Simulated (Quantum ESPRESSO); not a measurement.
# Bands by layer and vacuum level of the (311) face of fcc Al (9-atom slab), part 4 of 9

Wanted: the bands by layer, the work function or ionisation potential, and valence spectra of the (311) face of fcc Al (9-atom slab).

Quantum ESPRESSO 7.5; DFT, PBEsol, plane waves, ultrasoft GBRV pseudopotentials, scalar-relativistic.

So far, work function, upper face (eV): step 5 (planar potential and vacuum level) 4.36.

## Step 6: Projected DOS and spectra

projwfc.x splits the states by atom and shell, which the spectra need, since each shell has its own cross section.

The input, projwfc.in:

```
&projwfc
  prefix = 'pes'
  outdir = './tmp'
  filpdos = 'pes'
  ngauss = 0
  degauss = 0.01102
  DeltaE = 0.05
  Emin = -29.16
  Emax = 12.84
/
```

The run is started by

```
> OMP_NUM_THREADS=1 mpirun -n 8 projwfc.x -in projwfc.in > projwfc.out
```

What it wrote:

```text
[banner, memory and clock lines left out]
Program PROJWFC v.7.5 starts

          URL

     ./tmp/pes.save/

     IMPORTANT: XC functional enforced from input :
     Exchange-correlation= PBESOL
                           (   1   4  10   8   0   0   0)
     Any further DFT definition will be discarded
     Please, verify this is what you really want

     negative rho (up, down):  3.231E-04 0.000E+00

     Gaussian broadening (read from input): ngauss,degauss=   0    0.011020

     Calling projwave ....
     one sub-group per band group will be used

     linear algebra parallelized on   4 procs

  Problem Sizes
  natomwfc =           36
  nx       =           18
  nbnd     =           23
  nkstot   =           91
  npwx     =         1314
  nkb      =           81

     Atomic states used for projection
     (read from pseudopotential files):

     state #   1: atom   1 (Al ), wfc  1 (l=0 m= 1)
     state #   2: atom   1 (Al ), wfc  2 (l=1 m= 1)
     state #   3: atom   1 (Al ), wfc  2 (l=1 m= 2)
     state #   4: atom   1 (Al ), wfc  2 (l=1 m= 3)
     state #   5: atom   2 (Al ), wfc  1 (l=0 m= 1)
     state #   6: atom   2 (Al ), wfc  2 (l=1 m= 1)
     state #   7: atom   2 (Al ), wfc  2 (l=1 m= 2)
     state #   8: atom   2 (Al ), wfc  2 (l=1 m= 3)
     state #   9: atom   3 (Al ), wfc  1 (l=0 m= 1)
     state #  10: atom   3 (Al ), wfc  2 (l=1 m= 1)
     state #  11: atom   3 (Al ), wfc  2 (l=1 m= 2)
     state #  12: atom   3 (Al ), wfc  2 (l=1 m= 3)
     state #  13: atom   4 (Al ), wfc  1 (l=0 m= 1)
     state #  14: atom   4 (Al ), wfc  2 (l=1 m= 1)
     state #  15: atom   4 (Al ), wfc  2 (l=1 m= 2)
     state #  16: atom   4 (Al ), wfc  2 (l=1 m= 3)
[...]
state #  29: atom   8 (Al ), wfc  1 (l=0 m= 1)
     state #  30: atom   8 (Al ), wfc  2 (l=1 m= 1)
     state #  31: atom   8 (Al ), wfc  2 (l=1 m= 2)
     state #  32: atom   8 (Al ), wfc  2 (l=1 m= 3)
     state #  33: atom   9 (Al ), wfc  1 (l=0 m= 1)
     state #  34: atom   9 (Al ), wfc  2 (l=1 m= 1)
     state #  35: atom   9 (Al ), wfc  2 (l=1 m= 2)
     state #  36: atom   9 (Al ), wfc  2 (l=1 m= 3)

 k =   0.0000000000  0.0000000000  0.0000000000
==== e(   1) =    -9.94576 eV ====
     psi = 0.174*[#  17]+0.151*[#  13]+0.151*[#  21]+0.114*[#   9]+0.114*[#  25]
          +0.058*[#   5]+0.058*[#  29]+0.029*[#   1]+0.029*[#  33]+0.021*[#   6]
          +0.021*[#  30]+0.018*[#   2]+0.018*[#  34]+0.015*[#  10]+0.015*[#  26]
          +0.005*[#  14]+0.005*[#  22]
    |psi|^2 = 0.994
==== e(   2) =    -9.10251 eV ====
     psi = 0.120*[#  18]+0.107*[#   9]+0.107*[#  25]+0.103*[#   5]+0.103*[#  29]
          +0.073*[#  14]+0.073*[#  22]+0.066*[#   1]+0.066*[#  33]+0.039*[#  13]
          +0.039*[#  21]+0.028*[#   2]+0.028*[#  34]+0.015*[#  10]+0.015*[#  26]
          +0.006*[#   6]+0.006*[#  30]
    |psi|^2 = 0.994
==== e(   3) =    -7.85577 eV ====
     psi = 0.134*[#  10]+0.134*[#  26]+0.098*[#   1]+0.098*[#  33]+0.089*[#   5]
          +0.089*[#  29]+0.088*[#  14]+0.088*[#  22]+0.060*[#  17]+0.017*[#  13]
          +0.017*[#  21]+0.016*[#   9]+0.016*[#  25]+0.014*[#   2]+0.014*[#  34]
          +0.011*[#   6]+0.011*[#  30]
    |psi|^2 = 0.994
==== e(   4) =    -6.16409 eV ====
     psi = 0.125*[#  18]+0.123*[#   1]+0.123*[#  33]+0.114*[#  10]+0.114*[#  26]
          +0.086*[#   6]+0.086*[#  30]+0.053*[#  13]+0.053*[#  21]+0.035*[#   5]
          +0.035*[#  29]+0.014*[#   9]+0.014*[#  25]+0.008*[#  14]+0.008*[#  22]
          +0.001*[#   8]+0.001*[#  32]
    |psi|^2 = 0.994
==== e(   5) =    -4.14845 eV ====
     psi = 0.151*[#   1]+0.151*[#  33]+0.136*[#   6]+0.136*[#  30]+0.118*[#  14]
          +0.118*[#  22]+0.051*[#  17]+0.034*[#   9]+0.034*[#  25]+0.021*[#   2]
          +0.021*[#  34]+0.005*[#   8]+0.005*[#  32]+0.002*[#  12]+0.002*[#  28]

    |psi|^2 = 0.990
==== e(   6) =    -3.58868 eV ====
     psi = 0.235*[#  20]+0.191*[#  16]+0.191*[#  24]+0.102*[#  12]+0.102*[#  28]
          +0.028*[#   8]+0.028*[#  32]+0.023*[#   5]+0.023*[#  29]+0.014*[#   9]
          +0.014*[#  25]+0.006*[#   1]+0.006*[#  33]+0.005*[#  10]+0.005*[#  26]
          +0.004*[#   6]+0.004*[#  30]+0.004*[#  13]+0.004*[#  21]+0.003*[#   4]
          +0.003*[#  36]+0.002*[#  18]
    |psi|^2 = 0.997
==== e(   7) =    -3.45910 eV ====
     psi = 0.163*[#  17]+0.137*[#  13]+0.137*[#  21]+0.066*[#  12]+0.066*[#  28]
          +0.064*[#   9]+0.064*[#  25]+0.055*[#   8]+0.055*[#  32]+0.027*[#  16]
          +0.027*[#  24]+0.022*[#   5]+0.022*[#  29]+0.020*[#   4]+0.020*[#  36]
          +0.007*[#   6]+0.007*[#  30]+0.006*[#  10]+0.006*[#  26]+0.005*[#   1]
[...]
|psi|^2 = 0.985
==== e(   8) =    -2.69621 eV ====
     psi = 0.109*[#   8]+0.109*[#  32]+0.083*[#   9]+0.083*[#  25]+0.062*[#  18]
[...]
+0.001*[#   2]+0.001*[#  34]+0.001*[#  10]+0.001*[#  26]
    |psi|^2 = 0.987
==== e(   9) =    -2.61765 eV ====
     psi = 0.132*[#  12]+0.132*[#  28]+0.093*[#   5]+0.093*[#  29]+0.075*[#  16]
[...]
+0.002*[#  14]+0.002*[#  22]+0.002*[#  26]
    |psi|^2 = 0.987
==== e(  10) =    -2.20237 eV ====
     psi = 0.120*[#   1]+0.120*[#  33]+0.111*[#  18]+0.082*[#   2]+0.082*[#  34]
[...]
+0.002*[#  28]
    |psi|^2 = 0.985
==== e(  11) =    -1.52387 eV ====
     psi = 0.106*[#   4]+0.106*[#  36]+0.101*[#  17]+0.095*[#   8]+0.095*[#  32]
[...]
+0.004*[#  30]+0.004*[#   2]+0.004*[#  34]
    |psi|^2 = 0.984
==== e(  12) =    -1.15109 eV ====
     psi = 0.140*[#  20]+0.095*[#   5]+0.095*[#  29]+0.068*[#   8]+0.068*[#  32]
[...]
+0.002*[#  33]
    |psi|^2 = 0.976
==== e(  13) =    -0.06032 eV ====
     psi = 0.223*[#   2]+0.223*[#  34]+0.080*[#  14]+0.080*[#  22]+0.067*[#   1]
[...]
+0.002*[#  28]+0.001*[#   4]+0.001*[#  36]
    |psi|^2 = 0.975
==== e(  14) =     0.10210 eV ====
     psi = 0.129*[#   4]+0.129*[#  36]+0.087*[#  18]+0.086*[#  13]+0.086*[#  21]
[...]
+0.007*[#  24]
    |psi|^2 = 0.977
==== e(  15) =     0.46982 eV ====
     psi = 0.135*[#  16]+0.135*[#  24]+0.073*[#   5]+0.073*[#  29]+0.057*[#   6]
[...]
+0.003*[#  13]+0.003*[#  21]+0.001*[#   9]+0.001*[#  25]
    |psi|^2 = 0.967
==== e(  16) =     1.87017 eV ====
     psi = 0.129*[#   2]+0.129*[#  34]+0.114*[#   6]+0.114*[#  30]+0.057*[#  20]
[...]
+0.001*[#  24]
    |psi|^2 = 0.968
[...]
+0.002*[#  26]
[...]
+0.003*[#  33]
[...]
+0.001*[#  34]
[...]
+0.001*[#  22]
[...]
+0.002*[#  29]+0.001*[#   6]+0.001*[#  30]
[...]
k =   0.0000000000  0.0335012685  0.0000000000
[...]
+0.003*[#  12]+0.003*[#  28]+0.002*[#   8]+0.002*[#  32]
[...]
+0.002*[#  28]+0.001*[#   4]+0.001*[#  36]
[...]
+0.001*[#  36]
[...]
+0.002*[#   8]+0.002*[#  32]
[...]
+0.002*[#  30]+0.001*[#  18]
[...]
+0.001*[#  36]
[...]
+0.002*[#  26]
[...]
+0.003*[#   2]+0.003*[#  34]
[...]
+0.002*[#   9]+0.002*[#  25]
[...]
+0.011*[#  26]+0.003*[#  20]
[...]
+0.013*[#  33]+0.005*[#  20]
[...]
+0.003*[#   8]+0.003*[#  32]
[...]
+0.005*[#   6]+0.005*[#  30]+0.004*[#  16]+0.004*[#  24]
[...]
+0.002*[#   9]+0.002*[#  25]
[...]
+0.003*[#  16]+0.003*[#  24]
[...]
+0.004*[#   8]+0.004*[#  32]+0.003*[#  10]+0.003*[#  26]
[...]
+0.004*[#  16]+0.004*[#  24]
[...]
+0.002*[#  12]+0.002*[#  28]
[...]
+0.007*[#  32]+0.003*[#  12]+0.003*[#  28]+0.002*[#  18]
[...]
+0.003*[#  29]
[...]
+0.001*[#  33]
[...]
+0.002*[#  20]
[...]
k =   0.0000000000  0.0670025369  0.0000000000
[...]
+0.002*[#  36]
[...]
+0.001*[#  24]
[...]
+0.004*[#  36]+0.002*[#  12]+0.002*[#  28]
[...]
+0.003*[#  20]+0.002*[#   1]+0.002*[#  33]
[...]
+0.004*[#   1]+0.004*[#  33]+0.001*[#   2]+0.001*[#  34]
[...]
k =   0.0000000000  0.1005038054  0.0000000000
[...]
+0.004*[#  24]+0.004*[#  28]+0.003*[#  36]+0.002*[#  20]
[...]
+0.008*[#  25]+0.007*[#  20]+0.002*[#  12]+0.002*[#  28]
[...]
+0.005*[#   9]+0.005*[#  25]+0.003*[#   8]+0.003*[#  32]
[...]
+0.001*[#  16]+0.001*[#  24]+0.001*[#  20]
[...]
k =   0.0000000000  0.1340050738  0.0000000000
[...]
+0.016*[#  12]+0.016*[#  28]+0.012*[#  18]+0.004*[#  17]
[...]
+0.003*[#  16]+0.003*[#  24]+0.002*[#   6]+0.002*[#  30]
[...]
+0.004*[#  26]+0.003*[#   8]+0.003*[#  32]
[...]
k =   0.0000000000  0.1675063423  0.0000000000
[...]
+0.005*[#  22]+0.001*[#   4]+0.001*[#  36]
[...]
+0.005*[#  14]+0.005*[#  22]+0.002*[#   2]+0.002*[#  34]
[...]
+0.001*[#  32]+0.001*[#   4]+0.001*[#  36]
[...]
+0.004*[#  21]+0.004*[#  18]+0.002*[#  16]+0.002*[#  24]
[...]
+0.002*[#  24]+0.002*[#   1]+0.002*[#  33]
[...]
k =   0.0000000000  0.2010076107  0.0000000000
[...]
+0.006*[#  36]+0.004*[#   6]+0.004*[#  30]
[...]
+0.003*[#   5]+0.003*[#  29]+0.002*[#  16]+0.002*[#  24]
[...]
+0.002*[#  12]+0.002*[#  28]+0.002*[#  10]+0.002*[#  26]
[...]
k =   0.0000000000  0.2345088792  0.0000000000
[...]
+0.011*[#  21]+0.011*[#   5]+0.011*[#  29]
[...]
+0.005*[#  24]+0.004*[#   1]+0.004*[#  33]
[...]
k =   0.0000000000  0.2680101476  0.0000000000
[...]
+0.007*[#  13]+0.007*[#  18]+0.007*[#  21]
[...]
+0.003*[#  24]+0.003*[#  18]
[...]
+0.002*[#   1]+0.002*[#  33]
[...]
+0.003*[#   4]+0.003*[#  36]
[...]
+0.003*[#  24]+0.003*[#  20]
[...]
+0.01
[... cut ...]
1]+0.016*[#  15]
[...]
+0.002*[#  11]+0.002*[#  17]+0.002*[#  27]
[...]
k =   0.4444444444  0.2680101486  0.0000000000
[...]
+0.003*[#  26]+0.002*[#   4]+0.002*[#  36]
[...]
+0.002*[#   6]+0.002*[#  30]
[...]
+0.001*[#  22]
[...]
+0.004*[#  34]
[...]
+0.002*[#  20]
[...]
+0.002*[#  34]+0.002*[#  17]+0.001*[#   6]+0.001*[#  30]
[...]
+0.008*[#  27]+0.005*[#  18]+0.003*[#   2]+0.003*[#  34]
[...]
+0.002*[#  11]+0.002*[#  27]+0.002*[#   6]+0.002*[#  30]
[...]
+0.006*[#  28]+0.005*[#   9]+0.005*[#  25]+0.001*[#  18]
[...]
+0.006*[#  20]+0.004*[#  12]+0.004*[#  28]
[...]
+0.007*[#  14]+0.007*[#  22]+0.001*[#   2]+0.001*[#  34]
[...]
+0.002*[#  28]+0.001*[#   8]+0.001*[#  32]
[...]
+0.001*[#  23]
[...]
+0.004*[#  32]+0.001*[#  18]
[...]
+0.001*[#  34]
[...]
+0.005*[#  19]
[...]
+0.001*[#   7]+0.001*[#  31]
[...]
+0.004*[#   1]+0.004*[#  33]+0.004*[#   8]+0.004*[#  32]
    |psi|^2 = 0.902
==== e(  20) =     2.89154 eV ====
     psi = 0.055*[#   4]+0.055*[#  36]+0.046*[#   8]+0.046*[#  32]+0.041*[#  13]
[...]
+0.007*[#  22]+0.007*[#  18]+0.005*[#   6]+0.005*[#  30]
    |psi|^2 = 0.870
==== e(  21) =     3.08322 eV ====
     psi = 0.074*[#   2]+0.074*[#  34]+0.063*[#  18]+0.046*[#   3]+0.046*[#  35]
[...]
|psi|^2 = 0.889
==== e(  22) =     3.59437 eV ====
     psi = 0.074*[#   5]+0.074*[#  29]+0.072*[#   9]+0.072*[#  25]+0.065*[#  10]
[...]
+0.001*[#  32]
    |psi|^2 = 0.839
==== e(  23) =     3.82649 eV ====
     psi = 0.076*[#   6]+0.076*[#  30]+0.062*[#   2]+0.062*[#  34]+0.060*[#  10]
[...]
|psi|^2 = 0.903

 k =   0.4444444444  0.3015114170  0.0000000000
==== e(   1) =    -4.88708 eV ====
     psi = 0.184*[#  19]+0.129*[#  17]+0.115*[#  11]+0.115*[#  27]+0.081*[#  16]
[...]
+0.002*[#  28]
    |psi|^2 = 0.994
==== e(   2) =    -4.80141 eV ====
     psi = 0.159*[#  15]+0.159*[#  23]+0.108*[#  13]+0.108*[#  21]+0.092*[#  20]
[...]
+0.003*[#   2]+0.003*[#  34]+0.003*[#  16]+0.003*[#  24]+0.002*[#  14]
          +0.002*[#  22]+0.001*[#  18]
    |psi|^2 = 0.993
==== e(   3) =    -4.47783 eV ====
     psi = 0.159*[#  19]+0.125*[#  15]+0.125*[#  23]+0.086*[#  11]+0.086*[#  27]
          +0.060*[#  17]+0.057*[#  13]+0.057*[#  21]+0.042*[#   9]+0.042*[#  25]
          +0.033*[#   7]+0.033*[#  31]+0.018*[#   5]+0.018*[#  29]+0.012*[#   3]
          +0.012*[#  35]+0.005*[#   1]+0.005*[#  33]+0.003*[#   6]+0.003*[#  30]
          +0.002*[#   2]+0.002*[#  34]+0.002*[#  10]+0.002*[#  26]
    |psi|^2 = 0.994
==== e(   4) =    -4.08351 eV ====
     psi = 0.146*[#  11]+0.146*[#  27]+0.077*[#   9]+0.077*[#  25]+0.057*[#   8]
          +0.057*[#  32]+0.048*[#  18]+0.047*[#   1]+0.047*[#  33]+0.030*[#   3]
          +0.030*[#  35]+0.024*[#  16]+0.024*[#  24]+0.021*[#   5]+0.021*[#  29]
          +0.015*[#  15]+0.015*[#  23]+0.013*[#   2]+0.013*[#  34]+0.011*[#  12]
          +0.011*[#  28]+0.009*[#   7]+0.009*[#  31]+0.008*[#  13]+0.008*[#  21]
          +0.006*[#  20]+0.004*[#   4
```

It took 2 s on 8 MPI ranks of Arm Neoverse V2, shared host.

Numbers from this step:

```
share of occupied states in no projected shell : 0.0151 of the occupied states in the window
DOS at the Fermi level                         : 3.861 states/eV/cell
```

The DOS has structure finer than the step of the table below, so its rows give means over 0.5 eV, whole bins alone (the curve runs from -11.2 to 1.88 eV). Peaks (eV: height): total -6.42: 2.63, -0.52: 4.43, 0.58: 4.38, 1.08: 4.39; Al 3p -0.12: 3.06, 0.58: 2.96; Al 3s -6.42: 0.946, -4.52: 1.21, -2.12: 1.09, -0.52: 1.30, 0.58: 1.18, 1.08: 1.21, 1.58: 1.33.

DOS against E, zero at the Fermi level; means over each step; values in states/eV/cell:

```
E (eV)  total  Al 3p  Al 3s
 -10.5  0.543  0.171  0.369
 -10.0  0.821  0.374  0.442
  -9.5   1.17  0.610  0.554
  -9.0   1.20  0.693  0.497
  -8.5   1.65  0.976  0.666
  -8.0   1.85   1.14  0.698
  -7.5   1.63   1.04  0.580
  -7.0   2.15   1.36  0.775
  -6.5   2.48   1.57  0.892
  -6.0   2.21   1.43  0.762
  -5.5   2.41   1.56  0.835
  -5.0   2.70   1.72  0.964
  -4.5   3.04   1.90   1.11
  -4.0   2.82   1.86  0.933
  -3.5   2.99   2.04  0.915
  -3.0   3.40   2.34   1.01
  -2.5   3.65   2.53   1.06
  -2.0   3.52   2.50  0.960
  -1.5   3.61   2.59  0.945
  -1.0   3.65   2.52   1.03
  -0.5   4.29   2.92   1.22
   0.0   3.84   2.68  0.999
   0.5   4.01   2.74   1.07
   1.0   4.02   2.64   1.11
   1.5   4.57   3.01   1.21
```

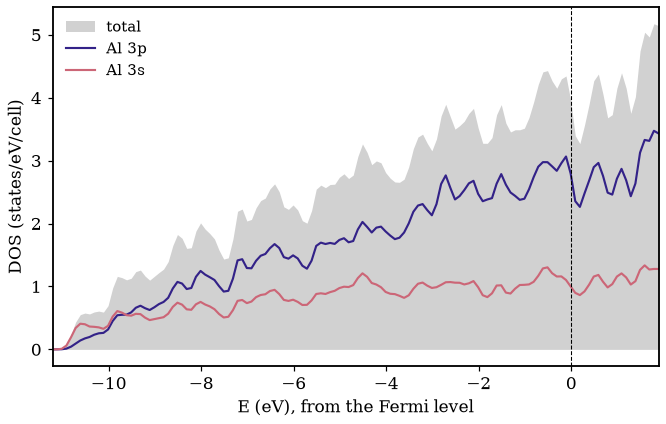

DOS against E.

Sums over each group's atoms; a table of it gives point samples, which can step over narrow peaks. The DOS of the group by E, zero at the Fermi level; 7 of 10 lines; values in states/eV:

```
E (eV)  middle: Al 3p  other layers: Al 3p  other layers: Al 3s  middle: Al 3s  layer 3: Al 3p  layer 2: Al 3p  layer 1: Al 3p
   -11        0.00127              0.00219              0.00658         0.0158          7.1e-4          8.2e-4          6.6e-4
   -10          0.191               0.0854                0.122          0.185          0.0394          0.0267          0.0192
    -9          0.305                0.190                0.166          0.155          0.0795          0.0690          0.0414
    -8          0.449                0.371                0.244          0.236           0.182           0.118          0.0706
    -7          0.471                0.421                0.259          0.236           0.201           0.141          0.0791
    -6          0.540                0.464                0.260          0.253           0.206           0.155           0.102
    -5          0.661                0.540                0.338          0.298           0.197           0.206           0.137
    -4          0.683                0.588                0.312          0.293           0.210           0.221           0.157
    -3          0.798                0.715                0.349          0.295           0.225           0.273           0.216
    -2          0.793                0.832                0.341          0.266           0.250           0.311           0.270
    -1          0.707                0.876                0.341          0.341           0.219           0.289           0.368
     0          0.722                0.965                0.308          0.365           0.299           0.249           0.416
     1          0.797                0.969                0.367          0.419           0.245           0.307           0.416
```

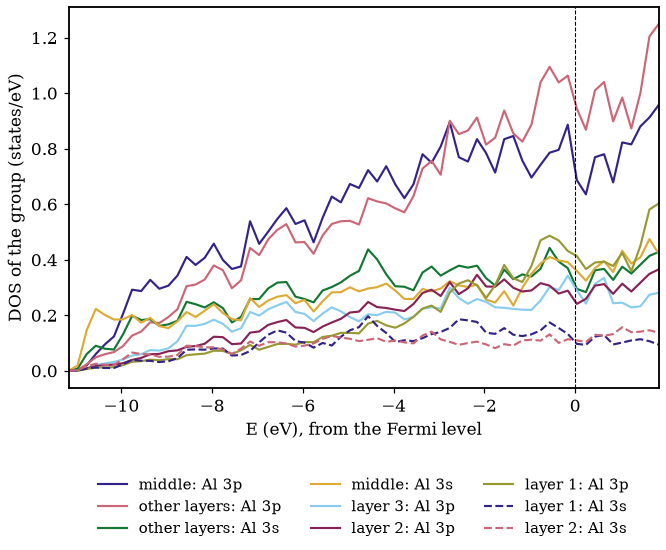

DOS of the group against E.

This run's widths, added to any smearing of the DOS itself: Gaussian 0.15 eV, Lorentzian 0.2 eV plus 0.08 an eV of depth. Table of intensity by binding energy, zero at the Fermi level; values in % of the maximum within 13 eV:

```
binding energy (eV)  21.2 eV  100 eV  1486.7 eV  2150 eV  9251.7 eV
                  0     54.0    54.3       52.5     52.2       51.7
                  2     86.2    86.1       84.8     84.6       84.0
                  4     73.2    70.3       77.8     78.5       80.1
                  6     58.8    55.5       63.9     64.8       66.6
                  8     44.1    40.8       49.8     50.7       52.8
                 10     22.9    19.7       29.1     30.1       32.4
```

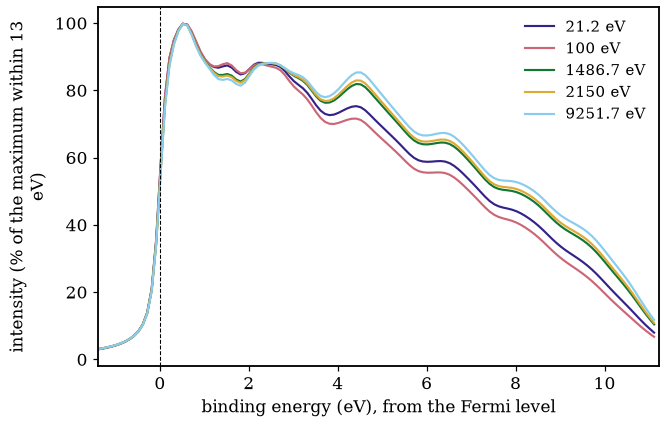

Intensity against binding energy.

(Continued in part 5 of 9.)

[Logs are printed without paths, hosts, clocks, repeated set-up lines and the standing remarks that a program may print on its own settings, such as how far it seeks lower states.]

[Hosts, paths, dates, database ids (printed as entryN), source tags and the programs' standing remarks are cut or masked in the printed files.]

[Maps of the electrostatic potential energy from the unnamed code leave out the sawtooth potential of an applied field or a dipole correction, so their vacuum need not be flat; work functions include it.]
